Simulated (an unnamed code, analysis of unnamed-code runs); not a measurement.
# V_H in monolayer CaHBr: energy, spin and levels

Question: what does V_H cost in monolayer CaHBr, which spin state does it take, and where do its states lie against the vacuum level? Model: a cell of 54 host atoms with 1 H taken out, with vacuum above and below.

Program: the unnamed code. Level of theory: plane-wave PAW DFT, PBE; supercells relaxed in a periodic cell with vacuum, the primitive cell and the final single points with the Coulomb interaction cut along the normal. Results are calculated unless marked as measured.

### 1. The starting structure

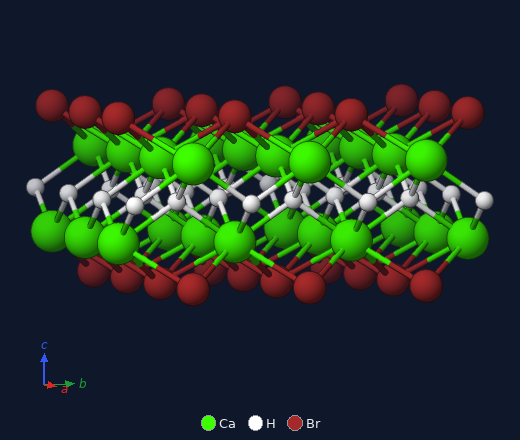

The cell as given, from the side, with the c axis up (calcium green, hydrogen white, bromine red). Some periodic images of atoms are drawn too.

The cell holds 53 atoms: 18 Ca, 17 H and 18 Br. Cell: a = 11.489 Å, b = 11.489 Å, c = 38.000 Å, α = 90.0°, β = 90.0°, γ = 90.0°. It derives from CaHBr (CaHBr monolayer (from P4/nmm)), repeated 3×3×1. Vacuum lies along c. Nearest the centre at fractional (0.500, 0.667, 0.500): Ca32 at 2.31 Å, Ca48 at 2.31 Å, Ca31 at 2.31 Å, Ca26 at 2.31 Å, H51 at 2.71 Å, H33 at 2.71 Å, H45 at 2.71 Å, H28 at 2.71 Å.

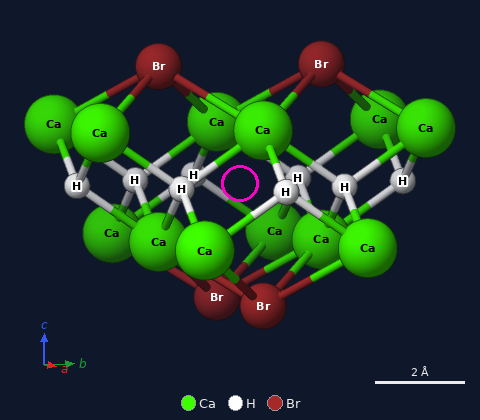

The atoms within 5 Å of the centre. A ring marks the centre wherever it is empty.

Structure file:

```xyz
53
Lattice="11.4891 0.0000 0.0000 0.0000 11.4891 0.0000 0.0000 0.0000 38.0000" Properties=species:S:1:pos:R:3
Ca    0.0000    0.0000   20.2971
Ca    1.9149    1.9149   17.7029
H     1.9149    0.0000   19.0000
H     0.0000    1.9149   19.0000
Br    1.9149    1.9149   21.6770
Br    0.0000    0.0000   16.3230
Ca    0.0000    3.8297   20.2971
Ca    1.9149    5.7446   17.7029
H     1.9149    3.8297   19.0000
H     0.0000    5.7446   19.0000
Br    1.9149    5.7446   21.6770
Br    0.0000    3.8297   16.3230
Ca    0.0000    7.6594   20.2971
Ca    1.9149    9.5743   17.7029
H     1.9149    7.6594   19.0000
H     0.0000    9.5743   19.0000
Br    1.9149    9.5743   21.6770
Br    0.0000    7.6594   16.3230
Ca    3.8297    0.0000   20.2971
Ca    5.7446    1.9149   17.7029
H     5.7446    0.0000   19.0000
H     3.8297    1.9149   19.0000
Br    5.7446    1.9149   21.6770
Br    3.8297    0.0000   16.3230
Ca    3.8297    3.8297   20.2971
Ca    5.7446    5.7446   17.7029
H     5.7446    3.8297   19.0000
H     3.8297    5.7446   19.0000
Br    5.7446    5.7446   21.6770
Br    3.8297    3.8297   16.3230
Ca    3.8297    7.6594   20.2971
Ca    5.7446    9.5743   17.7029
H     3.8297    9.5743   19.0000
Br    5.7446    9.5743   21.6770
Br    3.8297    7.6594   16.3230
Ca    7.6594    0.0000   20.2971
Ca    9.5743    1.9149   17.7029
H     9.5743    0.0000   19.0000
H     7.6594    1.9149   19.0000
Br    9.5743    1.9149   21.6770
Br    7.6594    0.0000   16.3230
Ca    7.6594    3.8297   20.2971
Ca    9.5743    5.7446   17.7029
H     9.5743    3.8297   19.0000
H     7.6594    5.7446   19.0000
Br    9.5743    5.7446   21.6770
Br    7.6594    3.8297   16.3230
Ca    7.6594    7.6594   20.2971
Ca    9.5743    9.5743   17.7029
H     9.5743    7.6594   19.0000
H     7.6594    9.5743   19.0000
Br    9.5743    9.5743   21.6770
Br    7.6594    7.6594   16.3230
```

The cell's shortest repeat is 11.5 Å.

### 2. The perfect sheet

One layer is cut from the bulk crystal and relaxed, atoms and in-plane cell, with the Coulomb interaction cut along the normal so that the layer doesn't feel its images.

Input file cell/input.yaml:

```yaml
crystal:
  lattice:
    - [3.858, 0.0, 0.0]
    - [0.0, 3.858, 0.0]
    - [0.0, 0.0, 29.22126]
  atoms:
    - { symbol: Ca, position: [0.0, 0.0, 0.5379019] }
    - { symbol: Ca, position: [0.5, 0.5, 0.4620981] }
    - { symbol: H, position: [0.5, 0.0, 0.5] }
    - { symbol: H, position: [0.0, 0.5, 0.5] }
    - { symbol: Br, position: [0.5, 0.5, 0.5893401] }
    - { symbol: Br, position: [0.0, 0.0, 0.4106599] }
  periodic: [true, true, false]
basis:
  ecutwfc: 420
  xc_grid: 2
hamiltonian:
  xc: pbe
kpoints:
  mp_grid: { grid: [9, 9, 1] }
scf:
  occupations: { method: fermi_dirac, width: 0.02 }
  max_iter: 60
relax:
  f_tol: 0.005
  max_steps: 60
  cell: {}
output:
  forces: true
checkpoint:
  write: "../cell.run"
  compress: false
  write_wavefunctions: false
  write_every: 100000
```

The run is started by

```console
> dft run input.yaml --threads 4 --pin off --max-ram 15073MiB --backend cpu --events-out ev --progress --plain --runs-dir out
```

Numbers of over 12 decimals in the logs are rounded to 6 here.

Log:

```text
[... repeated set-up lines and file paths are left out, and long positions are rounded to six places ...]
Warning: crystal.periodic: the lattice vector that does not repeat stood 0.000° off the slab's normal, 29.221 Å along it as the deck builds it. [...]
crystal.periodic: the lattice vector that does not repeat stood 0.000° off the slab's normal, 29.221 Å along it as the deck builds it. [...]
Engine: dft, aarch64-unknown-linux-gnu
Pseudopotentials: kind: paw
Pseudopotential: Ca, paw, valence charge 10, recommended cutoff 420 eV (normal), Ca.paw
Pseudopotential: H, paw, valence charge 1, recommended cutoff 420 eV (normal), H.paw
Pseudopotential: Br, paw, valence charge 7, recommended cutoff 420 eV (normal), Br.paw
Functional definition: PBE
  parameter kappa = 0.804
  parameter beta = 0.066725
  exchange = pbe_x(kappa = kappa, mu = beta*pi^2/3)
  correlation = pbe_c(beta = beta)
Crystal: 6 atoms, lattice volume = 509.671 Å³
Basis set: ecut = 420 eV, 10043 PW (Γ), exchange–correlation on 54×54×480 points (8 copies of the dense FFT grid, shifted against one another)
Bands: 24, of which v1, the nominal top of the filled ones, is band 18 counted from 1 (17 counted from 0)
Symmetry: 16 space group operations
Space group: P4/nmm (ITA 129), of the structure as read, at distance tolerance 8.0e-5 Å
k-points: 15 of 81
Non-local potential: Ca, projectors of the file, l = 0: 3, l = 1: 2, l = 2: 2
Non-local potential: H, projectors of the file, l = 0: 2, l = 1: 1
Non-local potential: Br, projectors of the file, l = 0: 2, l = 1: 2, l = 2: 2
PAW form: soft (Blöchl's): semilocal exchange-correlation on the pseudo side does not see the compensation charge
PAW one-centre angular grid: Ca, 110 points (default); XC on 64 Gauss nodes
PAW one-centre angular grid: H, 110 points (default); XC on 64 Gauss nodes
PAW one-centre angular grid: Br, 110 points (default); XC on 64 Gauss nodes
Initial density: superposition of atomic densities (neutral atoms: chi_scale 0, normalization atom), corrected by the library's trained network
Initial wavefunctions: pseudopotential atomic-orbital guess
Functional: x = pbe(κ = 0.804, μ = 0.219515), c = pbe(β = 0.066725)
SCF iter   1: F=—  HF=-9239.692435 eV  |F-HF|=—  |Δ(HF+E_count)|=         —  Δρ=5.28e-4  dr2=1.29e-3  ethr=1.77e-3  ⟨swp⟩=24.4  Hψ=4381  notcnv=0
preconditioner: auto → Resta (q_TF=auto, 1.754 Å⁻¹)  ε∞=1.7  [insulator: Δε(μ)=4.559 eV  Ē_g=9.119 eV  σ=0.020 eV  W_gap=1.00  n_scr=46 (ndim 8)  ℏωp=7.4 eV  f_vac=0.738  D(μ)=0.00/eV (n_scr^D=0)  ε∞_Penn≈1.7  vacuum switching on, ρ_ref=6.0e-3 e/Å³]
SCF iter   2: F=—  HF=-9239.694053 eV  |F-HF|=—  |Δ(HF+E_count)|=   1.62e-3  Δρ=2.48e-4  dr2=2.12e-4  ethr=3.58e-6  ⟨swp⟩=3.9  Hψ=1084  notcnv=0  defer=23
[...]
relax step   5: F+E_penalty+E_count = -9239.88227025 eV  Δ(F+E_penalty+E_count) = -3.422e-4 eV  max|allowed force component| = 7.491e-3 eV/Å  Δτ_max = 0.0018 Å  P = -0.046 N/m  Ω = 502.575 Å³  energy of the carried Pulay correction = +4.336e-4 eV  fix = [c, alpha, beta]  reactions: c +0.000 N/m  (5 SCF iters, dr2 threshold 2.83e-8 eV, accepted)
[...]
relax step   7: F+E_penalty+E_count = -9239.88191175 eV  Δ(F+E_penalty+E_count) = +4.108e-4 eV  max|allowed force component| = 1.252e-4 eV/Å  Δτ_max = 0.0000 Å  P = -0.006 N/m  Ω = 502.222 Å³  fix = [c, alpha, beta]  reactions: c +0.000 N/m  stress off target by 5.67e-3 N/m on what of the cell is left free  SCF on the basis re-selected at this cell (its energy is not comparable with the rows above)  (6 SCF iters)
basis re-selected at this cell: Δ(F+E_penalty+E_count) = +4.108e-4 eV, ΔP = -0.003 N/m vs the last step (what re-selecting the basis moved, of the pressure what is left beyond the Pulay correction that the steps carried, after the strain that the cell walked [...]
SCF converged after 6 iterations
Free energy (F): -9239.881912 eV
Harris-Foulkes:  -9239.881912 eV  (|F-HF|=9.09e-12)
Internal energy: -9239.881912 eV  (E = F + TS)
E sigma→0 (E₀):  -9239.881912 eV
Fermi energy:    -4.728091 eV
--- Per-component energies (eV) ---
  E_band       = -714.877536
  E_kinetic    = 851.267100
  E_local      = -51944.327522  (includes V_loc(G=0)·N_el)
  E_nonlocal   = 270.127856
  E_hartree    = 25418.480574
  E_xc         = -823.657644
  E_vxc        = -575.585818  (∫ρ·V_xc dr)
  E_paw        = -6210.796060  (= ΣΔE_a)
  E_vpaw       = -153.317890  (= ΣTr[D̂ρ^β])
  E_aug_tail   = -0.002470  (compensation charges beyond the density's cutoff)
  E_ewald      = 23199.026254
  E_smearing   = -0.000000  (= −TS)
  E_closure    = -0.000000  (closes the sum)
  Σ components = -9239.881912   (vs F -9239.881912, Δ=0.00e0)
--- Forces (eV/Å), atoms counted from 1 ---
  atom   1  Ca     0.00000000     0.00000000     0.00003535
  atom   2  Ca     0.00000000     0.00000000    -0.00003535
  atom   3  H      0.00000000     0.00000000     0.00000000
  atom   4  H      0.00000000     0.00000000     0.00000000
  atom   5  Br     0.00000000     0.00000000    -0.00012517
  atom   6  Br     0.00000000     0.00000000     0.00012517
  max |Σ_I F_I| component: 0.00e0 eV/Å
--- 2D stress c σ (N/m, compression-positive) ---
       -0.005672       0.000000       0.000000
        0.000000      -0.005672       0.000000
        0.000000       0.000000       0.000000
  P = ½ c Tr σ = -0.0057 N/m
--- Relaxed structure (6 steps of the walk, 6 accepted, 1 SCFs on fresh bases) ---
  F+E_penalty+E_count = -9239.88191175 eV   max|allowed force component| = 1.252e-4 eV/Å   (the final SCF, on the basis selected at the relaxed cell)
  cell:  # Å, volume = 502.2223 Å³
    - [3.829703, 0, 0.0]
    - [0, 3.829703, 0.0]
    - [0.0, 0.0, 34.242521162104]
  atoms:
    - { symbol: Ca, position: [0, 0, 0.464561] }
    - { symbol: Ca, position: [0.5, 0.5, 0.388801] }
    - { symbol: H, position: [0.5, 0, 0.426681] }
    - { symbol: H, position: [0, 0.5, 0.426681] }
    - { symbol: Br, position: [0.5, 0.5, 0.504858] }
    - { symbol: Br, position: [0, 0, 0.348504] }
```

The job ended after 21 s (4 threads of Arm Neoverse V1, shared host; peak memory 0.79 GiB; 79 s of CPU time).

The in-plane vectors went from 3.858 and 3.858 Å, as in the bulk, to 3.830 and 3.830 Å; the layer is 5.35 Å thick between its outer atoms.

### 3. Does the sheet stay flat and symmetric?

The defect-free supercell is relaxed from atoms displaced by 0.08 Å at random. A buckling or a charge-density wave of the sheet itself would otherwise be counted to the defect.

Input file pristine.relax/input.yaml:

```yaml
crystal:
  lattice:
    - [11.4891102675, 0.0, 0.0]
    - [0.0, 11.4891102675, 0.0]
    - [0.0, 0.0, 17.0]
  atoms:
    - { symbol: Ca, position: [0.0, 0.0, 0.5762996164] }
    - { symbol: Ca, position: [0.1666666667, 0.1666666667, 0.4237003836] }
    - { symbol: H, position: [0.1666666667, 0.0, 0.5] }
    - { symbol: H, position: [0.0, 0.1666666667, 0.5] }
[... 44 atom lines left out ...]
    - { symbol: Ca, position: [0.6666666667, 0.6666666667, 0.5762996164] }
    - { symbol: Ca, position: [0.8333333333, 0.8333333333, 0.4237003836] }
    - { symbol: H, position: [0.8333333333, 0.6666666667, 0.5] }
    - { symbol: H, position: [0.6666666667, 0.8333333333, 0.5] }
    - { symbol: Br, position: [0.8333333333, 0.8333333333, 0.6574693043] }
    - { symbol: Br, position: [0.6666666667, 0.6666666667, 0.3425306957] }
basis:
  ecutwfc: 420
  xc_grid: 2
hamiltonian:
  xc: pbe
kpoints:
  mp_grid: { grid: [1, 1, 1] }
scf:
  occupations: { method: fermi_dirac, width: 0.01 }
  max_iter: 60
output:
  forces: true
relax:
  f_tol: 0.015
  max_steps: 100
  random_displacement: { amplitude: 0.08, seed: 8716 }
```

Log:

```text
[...]
Crystal: 54 atoms, lattice volume = 2243.994 Å³
Basis set: ecut = 420 eV, 43817 PW (Γ), exchange–correlation on 160×160×240 points (8 copies of the dense FFT grid, shifted against one another)
Bands: 216, of which v1, the nominal top of the filled ones, is band 162 counted from 1 (161 counted from 0)
Symmetry: 1 space group operations
k-points: 1
[...]
SCF iter   1: F=—  HF=-83157.807454 eV  |F-HF|=—  |Δ(HF+E_count)|=         —  Δρ=7.51e-4  dr2=1.14e-2  ethr=1.77e-3  ⟨swp⟩=12.0  Hψ=1321  notcnv=0  defer=23
[...]
SCF iter   6: F=-83157.838648 eV  HF=-83157.838648 eV  |F-HF|=1.36e-7  |Δ(HF+E_count)|=   1.42e-6  Δρ=2.25e-6  dr2=1.11e-7  ethr=1.10e-9  ⟨swp⟩=2.0  Hψ=638  notcnv=0
SCF 1 converged in 6 iterations: F = -83157.838648 eV  dr2 = 1.11e-7
[...]
- { symbol: Br, position: [0.000444, 0.666012, 0.343059] }
    - { symbol: Ca, position: [0.333745, -0.000635, 0.576444] }
    - { symbol: Ca, position: [0.500406, 0.166040, 0.423776] }
    - { symbol: H, position: [0.500400, -0.000620, 0.500113] }
    - { symbol: H, position: [0.333753, 0.166025, 0.500108] }
    - { symbol: Br, position: [0.500427, 0.166009, 0.657148] }
    - { symbol: Br, position: [0.333748, -0.000605, 0.343055] }
[...]
- { symbol: Ca, position: [0.667110, 0.332656, 0.576433] }
    - { symbol: Ca, position: [0.833759, 0.499346, 0.423779] }
    - { symbol: H, position: [0.833751, 0.332658, 0.500102] }
    - { symbol: H, position: [0.667107, 0.499338, 0.500116] }
    - { symbol: Br, position: [0.833803, 0.499298, 0.657154] }
    - { symbol: Br, position: [0.667118, 0.332709, 0.343069] }
    - { symbol: Ca, position: [0.667101, 0.666000, 0.576448] }
    - { symbol: Ca, position: [0.833741, 0.832665, 0.423795] }
    - { symbol: H, position: [0.833743, 0.665981, 0.500096] }
    - { symbol: H, position: [0.667080, 0.832701, 0.500122] }
    - { symbol: Br, position: [0.833754, 0.832630, 0.657144] }
    - { symbol: Br, position: [0.667097, 0.666053, 0.343058] }
[key lines of the parts left out:]
SCF converged after 5 iterations
Free energy (F): -83158.481763 eV
Fermi energy:    0.435158 eV
```

Run time: 37 s. Hardware: 4 threads; peak memory 1.8 GiB.

At the zone centre alone the symmetric supercell lies within 9 meV an atom of the primitive cell's dense mesh.

It ends 0.002 eV below the symmetric cell, so the symmetric sheet is kept as the host.

### 4. Band edges against the vacuum level

With the interaction cut along the normal, the potential far from the sheet is the zero of energy, so band edges and defect states of different cells share one scale, as long as a cell has no dipole along the normal.

Input file host/input.yaml:

```yaml
crystal:
  lattice:
    - [3.8297034225, 0.0, 0.0]
    - [0.0, 3.8297034225, 0.0]
    - [0.0, 0.0, 38.0]
  atoms:
    - { symbol: Ca, position: [0.0, 0.0, 0.5341340389] }
    - { symbol: Ca, position: [0.5, 0.5, 0.4658659611] }
    - { symbol: H, position: [0.5, 0.0, 0.5] }
    - { symbol: H, position: [0.0, 0.5, 0.5] }
    - { symbol: Br, position: [0.5, 0.5, 0.570446794] }
    - { symbol: Br, position: [0.0, 0.0, 0.429553206] }
  periodic: [true, true, false]
basis:
  ecutwfc: 420
  xc_grid: 2
hamiltonian:
  xc: pbe
kpoints:
  mp_grid: { grid: [3, 3, 1] }
  band_path: { path: [VBM, CBM], npoints: 1 }
scf:
  occupations: { method: fixed }
  max_iter: 60
output:
  forces: true
  eigenvalues: true
  write_potential: true
  volumetric_format: npy
```

Log:

```text
[...]
Crystal: 6 atoms, lattice volume = 557.332 Å³
Basis set: ecut = 420 eV, 10887 PW (Γ), exchange–correlation on 54×54×512 points (8 copies of the dense FFT grid, shifted against one another)
Bands: 24, of which v1, the nominal top of the filled ones, is band 18 counted from 1 (17 counted from 0)
Symmetry: 16 space group operations
[...]
k-points: 3 of 9
[...]
SCF iter   1: F=—  HF=-9239.829533 eV  |F-HF|=—  |Δ(HF+E_count)|=         —  Δρ=4.70e-4  dr2=7.98e-4  ethr=1.77e-3  ⟨swp⟩=10.3  Hψ=533  notcnv=0  defer=11
[...]
SCF iter   6: F=-9239.831145 eV  HF=-9239.831145 eV  |F-HF|=5.86e-8  |Δ(HF+E_count)|=   2.21e-7  Δρ=1.30e-6  dr2=9.12e-9  ethr=2.78e-10  ⟨swp⟩=42.0  Hψ=1195  notcnv=0
SCF 1 converged in 6 iterations: F = -9239.831145 eV  dr2 = 9.12e-9
[...]
NSCF: frozen V_eff on 10 k-points
[...]
WARN: The output density's exchange-correlation potential varies sharply where the density is thin. Do not read a vacuum level from v_tot or v_xc, or from such a field of the output density. [...]
SCF converged after 6 iterations
Free energy (F): -9239.831145 eV
[...]
Internal energy: -9239.831145 eV  (E = F + TS)
E sigma→0 (E₀):  -9239.831145 eV
Fermi energy:    -6.860565 eV
[...]
--- Forces (eV/Å), atoms counted from 1 ---
  atom   1  Ca     0.00000000     0.00000000     0.02065717
  atom   2  Ca    -0.00000000     0.00000000    -0.02065717
  atom   3  H      0.00000000     0.00000000    -0.00000000
  atom   4  H      0.00000000     0.00000000     0.00000000
  atom   5  Br     0.00000000     0.00000000    -0.02262347
  atom   6  Br    -0.00000000     0.00000000     0.02262347
  max |Σ_I F_I| component: 6.94e-18 eV/Å
--- Band table (eV) ---
[...]
[... further k-points left out ...]
```

Run time: 5.9 s. Hardware: 4 threads; peak memory 0.6 GiB; 22 s of CPU time.

Reading the cycles: dr2 is the Hartree energy of the density residual (eV), the measure of convergence; HF is the Harris–Foulkes estimate of the energy, which meets the free energy F at convergence.

The band edges were searched for over the zone, on the density of this mesh. The valence top lies 6.85 eV and the conduction bottom 2.63 eV below the vacuum level: a gap of 4.22 eV.

[end of part 1 of 2]

[Logs are printed without paths, hosts, clocks, repeated set-up lines and the standing remarks that a program may print on its own settings, such as how far it seeks lower states.]

[Hosts, paths, dates, database ids (printed as entryN), source tags and the programs' standing remarks are cut or masked in the printed files.]

[Maps of the electrostatic potential energy from the unnamed code leave out the sawtooth potential of an applied field or a dipole correction, so their vacuum need not be flat.]
